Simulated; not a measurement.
# C₂H₄N₂O: one molecule under many settings

How do the results and run time of C₂H₄N₂O respond when the settings are drawn wide?

Computed with an electronic-structure code, Gaussian basis. Level: the settings change from run to run.

## (1) The geometry

The structure was relaxed beforehand with PBE0-D4 in a triple-zeta def2 set.

SMILES `N#COCN`, 9 atoms, charge 0, spin multiplicity 1.

Atoms are counted from 1 here; the program's logs count them from 0.

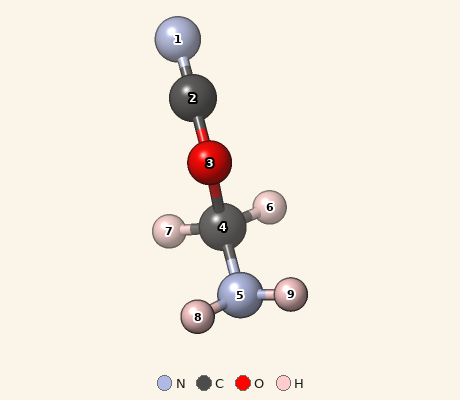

The geometry (nitrogen light blue, carbon dark grey, oxygen red, hydrogen pink); atoms are numbered from 1 in the order of the file.

## (2) CAM-B3LYP/6-31G

This run has density fitting with cc-pVTZ-jkfit.

in.yaml reads:

```yaml
crystal:
  periodic: [false, false, false]
  atoms:
    - {symbol: N, position_ang: [-2.519911, -0.886124, 1.436677]}
    - {symbol: C, position_ang: [-1.764267, -0.288344, 0.797293]}
    - {symbol: O, position_ang: [-0.933966, 0.376586, 0.089669]}
    - {symbol: C, position_ang: [0.438953, -0.245118, -0.001970]}
    - {symbol: N, position_ang: [1.282085, 0.527155, -0.781311]}
    - {symbol: H, position_ang: [0.281947, -1.234324, -0.431942]}
    - {symbol: H, position_ang: [0.792985, -0.320776, 1.026130]}
    - {symbol: H, position_ang: [1.492471, 1.436457, -0.399039]}
    - {symbol: H, position_ang: [1.018104, 0.588188, -1.752808]}
basis:
  gaussian: {orbitals: 6-31G, fitting: {mean_field: cc-pVTZ-jkfit}}
hamiltonian: {xc: {name: CAM-B3LYP}}
output: {forces: true}
```

On the command line:

```bash
dft run in.yaml --threads 2 --pin off --events-out ev --progress --plain --max-ram 4352MiB
```

Output, cut to the lines that bear on the results:

```text
Functional definition: CAM-B3LYP
  name "CAM-B3LYP"
  cite "Yanai, Tew & Handy, Chem. Phys. Lett. 393, 51 (2004) doi:10.1016/j.cplett.2004.06.011"
  cite "Iikura, Tsuneda, Yanai & Hirao, J. Chem. Phys. 115, 3540 (2001) doi:10.1063/1.1383587"
  cite "Becke, Phys. Rev. A 38, 3098 (1988) doi:10.1103/PhysRevA.38.3098"
  cite "Lee, Yang & Parr, Phys. Rev. B 37, 785 (1988) doi:10.1103/PhysRevB.37.785"
  cite "Vosko, Wilk & Nusair, Can. J. Phys. 58, 1200 (1980) doi:10.1139/p80-159"
[...]
  # Exact exchange under (alpha + beta erf(omega r))/r, Becke's under what is left of 1/r.
[...]
515 factors; integrals over basis functions are off by at most 3.1e-3 eV
515 factors; integrals over basis functions are off by at most 3.4e-7 eV
[...]
mean field -7158.83304378 eV, -263.0822619277 hartree, gradient 1.9e-5 eV, S^2 0.000000; 0 other end points of the search recorded, 0 dependent functions left out
[...]
reference -7158.83313549 eV, -263.0822652980 hartree; 19, 19 occupied and 34, 34 virtual orbitals, 515 factors
Total energy: -7158.83313549 eV, -263.0822652980 hartree
Atom 0 at    -2.519911    -0.886124     1.436677 Å, force    -1.221129    -0.976801     1.040007 eV/Å
Atom 1 at    -1.764267    -0.288344     0.797293 Å, force    -0.251643     0.238456    -0.061210 eV/Å
Atom 2 at    -0.933966     0.376586     0.089669 Å, force     0.562395     0.943081    -0.787948 eV/Å
Atom 3 at     0.438953    -0.245118    -0.001970 Å, force     0.686385    -0.639745     0.160336 eV/Å
Atom 4 at     1.282085     0.527155    -0.781311 Å, force    -0.355589     0.546209    -0.217739 eV/Å
Atom 5 at     0.281947    -1.234324    -0.431942 Å, force     0.030444    -0.035704     0.021191 eV/Å
Atom 6 at     0.792985    -0.320776     1.026130 Å, force     0.025800    -0.043561     0.008832 eV/Å
Atom 7 at     1.492471     1.436457    -0.399039 Å, force     0.321961     0.091720     0.090281 eV/Å
Atom 8 at     1.018104     0.588188    -1.752808 Å, force     0.201375    -0.123655    -0.253750 eV/Å
Dipole moment:     0.803063     0.301535    -0.470406 e Å
```

Wall time 1.4 s (2 threads of AMD EPYC, shared host).

Largest force 1.878 eV/Å, dipole 4.70 D.

## (3) B2PLYP/def2-SVP

Options: charge +1, multiplicity 2, coordinates scaled by 1.12.

in.yaml reads:

```yaml
crystal:
  periodic: [false, false, false]
  atoms:
    - {symbol: N, position_ang: [-2.822300, -0.992459, 1.609078]}
    - {symbol: C, position_ang: [-1.975979, -0.322946, 0.892969]}
    - {symbol: O, position_ang: [-1.046042, 0.421777, 0.100429]}
    - {symbol: C, position_ang: [0.491627, -0.274533, -0.002207]}
    - {symbol: N, position_ang: [1.435935, 0.590414, -0.875068]}
    - {symbol: H, position_ang: [0.315780, -1.382443, -0.483776]}
    - {symbol: H, position_ang: [0.888143, -0.359269, 1.149266]}
    - {symbol: H, position_ang: [1.671567, 1.608832, -0.446924]}
    - {symbol: H, position_ang: [1.140276, 0.658771, -1.963145]}
basis:
  gaussian: {orbitals: def2-SVP}
total_charge: 1
magnetization: {spin_polarized: true, initial_magnetization: 1}
hamiltonian: {xc: {name: B2PLYP}}
output: {forces: true}
```

The command is unchanged.

Output, cut to the lines that bear on the results:

```text
Functional definition: B2PLYP
  name "B2PLYP"
  cite "Grimme, J. Chem. Phys. 124, 034108 (2006) doi:10.1063/1.2148954"
  cite "Becke, Phys. Rev. A 38, 3098 (1988) doi:10.1103/PhysRevA.38.3098"
  cite "Lee, Yang & Parr, Phys. Rev. B 37, 785 (1988) doi:10.1103/PhysRevB.37.785"
[...]
913 factors; integrals over basis functions are off by at most 1.3e-3 eV
[...]
mean field -7132.07801403 eV, -262.0990327194 hartree, gradient 7.0e-6 eV, S^2 0.853447; 5 other end points of the search recorded, 0 dependent functions left out
5 core orbitals not correlated: weight in the atoms' cores, before any rotation towards them, 1.000 or more for the frozen orbitals, at most 0.000 for the correlated occupied ones
reference -7132.07815194 eV, -262.0990377874 hartree; 14, 13 occupied and 71, 72 virtual orbitals, 913 factors
second order -27.17751191 eV of doubles, -0.00000000 eV of singles
[...]
Total energy: -7139.41608015 eV, -262.3687016755 hartree
Atom 0 at    -2.822300    -0.992459     1.609078 Å, force     4.417735     3.505439    -3.744693 eV/Å
Atom 1 at    -1.975979    -0.322946     0.892969 Å, force     0.531471     0.695682    -0.622153 eV/Å
Atom 2 at    -1.046042     0.421777     0.100429 Å, force    -5.025233    -4.350062     4.486838 eV/Å
Atom 3 at     0.491627    -0.274533    -0.002207 Å, force     4.845937    -0.086223    -1.644255 eV/Å
Atom 4 at     1.435935     0.590414    -0.875068 Å, force    -3.703243     0.139925     1.209887 eV/Å
Atom 5 at     0.315780    -1.382443    -0.483776 Å, force     0.145701     2.978014     1.023824 eV/Å
Atom 6 at     0.888143    -0.359269     1.149266 Å, force    -1.214782     0.546307    -2.857235 eV/Å
Atom 7 at     1.671567     1.608832    -0.446924 Å, force    -0.805042    -3.156397    -1.227112 eV/Å
Atom 8 at     1.140276     0.658771    -1.963145 Å, force     0.807457    -0.272684     3.374899 eV/Å
Dipole moment:     0.216410     0.049785    -0.107056 e Å
```

Wall time 26 s (2 threads of AMD EPYC, shared host); peak memory 0.28 GiB.

Largest force 8.019 eV/Å, ⟨S²⟩ 0.853. The spin excess of 0.10 shows a contaminated determinant.

## (4) BLYP/def2-TZVP

This run has atoms shaken by 0.03 Å, the search for lower states set to full.

in.yaml reads:

```yaml
crystal:
  periodic: [false, false, false]
  atoms:
    - {symbol: N, position_ang: [-2.525196, -0.860319, 1.408911]}
    - {symbol: C, position_ang: [-1.737070, -0.307651, 0.826864]}
    - {symbol: O, position_ang: [-0.895177, 0.389666, 0.070588]}
    - {symbol: C, position_ang: [0.445642, -0.237997, -0.060160]}
    - {symbol: N, position_ang: [1.313016, 0.490870, -0.770718]}
    - {symbol: H, position_ang: [0.297161, -1.255567, -0.449841]}
    - {symbol: H, position_ang: [0.790130, -0.365065, 1.010120]}
    - {symbol: H, position_ang: [1.524996, 1.435226, -0.366016]}
    - {symbol: H, position_ang: [1.031560, 0.638338, -1.753290]}
basis:
  gaussian: {orbitals: def2-TZVP}
hamiltonian: {xc: {name: BLYP}}
scf: {lower_state_search: full}
```

The command is unchanged.

Output:

```text
Functional definition: BLYP
  name "BLYP"
  cite "Becke, Phys. Rev. A 38, 3098 (1988) doi:10.1103/PhysRevA.38.3098"
  cite "Lee, Yang & Parr, Phys. Rev. B 37, 785 (1988) doi:10.1103/PhysRevB.37.785"
  parameter beta = 0.0042
  parameter a = 0.04918
  parameter b = 0.132
  parameter c = 0.2533
  parameter d = 0.349
  exchange = b88_x(beta = beta)
  correlation = lyp_c(a = a, b = b, c = c, d = d)
997 factors; their error is unknown
mean field evaluation 1: about -7150.7237 eV, gradient 9.0e1 eV
mean field evaluation 2: about -7111.4457 eV, gradient 1.5e2 eV
mean field evaluation 4: about -7165.2861 eV, gradient 1.7e1 eV
mean field evaluation 8: about -7165.7973 eV, gradient 1.2e-1 eV
mean field evaluation 16: about -7165.7737 eV, gradient 1.4e-3 eV
mean field -7165.77372041 eV, -263.3373270891 hartree, gradient 2.3e-5 eV, S^2 0.000000; 0 other end points of the search recorded, 0 dependent functions left out
reference -7165.77402866 eV, -263.3373384171 hartree; 19, 19 occupied and 160, 160 virtual orbitals, 997 factors
Total energy: -7165.77402866 eV, -263.3373384171 hartree
```

Run time: 3.1 s. Hardware: 2 threads of AMD EPYC, shared host.

## (5) rPW86-PBE/aug-cc-pVTZ

This run has high accuracy, the search for lower states set to light.

in.yaml reads:

```yaml
crystal:
  periodic: [false, false, false]
  atoms:
    - {symbol: N, position_ang: [-2.519911, -0.886124, 1.436677]}
    - {symbol: C, position_ang: [-1.764267, -0.288344, 0.797293]}
    - {symbol: O, position_ang: [-0.933966, 0.376586, 0.089669]}
    - {symbol: C, position_ang: [0.438953, -0.245118, -0.001970]}
    - {symbol: N, position_ang: [1.282085, 0.527155, -0.781311]}
    - {symbol: H, position_ang: [0.281947, -1.234324, -0.431942]}
    - {symbol: H, position_ang: [0.792985, -0.320776, 1.026130]}
    - {symbol: H, position_ang: [1.492471, 1.436457, -0.399039]}
    - {symbol: H, position_ang: [1.018104, 0.588188, -1.752808]}
basis:
  gaussian: {orbitals: aug-cc-pVTZ}
hamiltonian: {xc: {name: rPW86-PBE}}
accuracy: high
scf: {lower_state_search: light}
output: {forces: true}
```

The command is unchanged.

Output, cut to the lines that bear on the results:

```text
Functional definition: rPW86-PBE
  name "rPW86-PBE"
  cite "Murray, Lee & Langreth, J. Chem. Theory Comput. 5, 2754 (2009) doi:10.1021/ct900365q"
  cite "Perdew, Burke & Ernzerhof, Phys. Rev. Lett. 77, 3865 (1996) doi:10.1103/PhysRevLett.77.3865"
  parent pbe
[...]
4885 factors; integrals over basis functions are off by at most 3.2e-9 eV
[...]
mean field -7182.48362677 eV, -263.9514048215 hartree, gradient 7.5e-8 eV, S^2 0.000000; 0 other end points of the search recorded, 0 dependent functions left out
[...]
reference -7182.48364247 eV, -263.9514053986 hartree; 19, 19 occupied and 303, 303 virtual orbitals, 4885 factors
Total energy: -7182.48364247 eV, -263.9514053986 hartree
Atom 0 at    -2.519911    -0.886124     1.436677 Å, force    -0.987316    -0.765561     0.825705 eV/Å
Atom 1 at    -1.764267    -0.288344     0.797293 Å, force     0.264947     0.297392    -0.279192 eV/Å
Atom 2 at    -0.933966     0.376586     0.089669 Å, force    -0.254004     0.785391    -0.403020 eV/Å
Atom 3 at     0.438953    -0.245118    -0.001970 Å, force     0.528523    -0.526269     0.144535 eV/Å
Atom 4 at     1.282085     0.527155    -0.781311 Å, force     0.354554     0.056291    -0.159585 eV/Å
Atom 5 at     0.281947    -1.234324    -0.431942 Å, force    -0.002104    -0.095271    -0.033033 eV/Å
Atom 6 at     0.792985    -0.320776     1.026130 Å, force     0.040895    -0.017994     0.090475 eV/Å
Atom 7 at     1.492471     1.436457    -0.399039 Å, force     0.082149     0.231053     0.063667 eV/Å
Atom 8 at     1.018104     0.588188    -1.752808 Å, force    -0.027644     0.034968    -0.249553 eV/Å
Dipole moment:     0.857032     0.360544    -0.526287 e Å
```

Run time: 2.1 min. Hardware: 2 threads of AMD EPYC, shared host; peak memory 3.2 GiB.

Largest force 1.498 eV/Å, dipole 5.13 D.

(Part 1 of 2 ends here.)
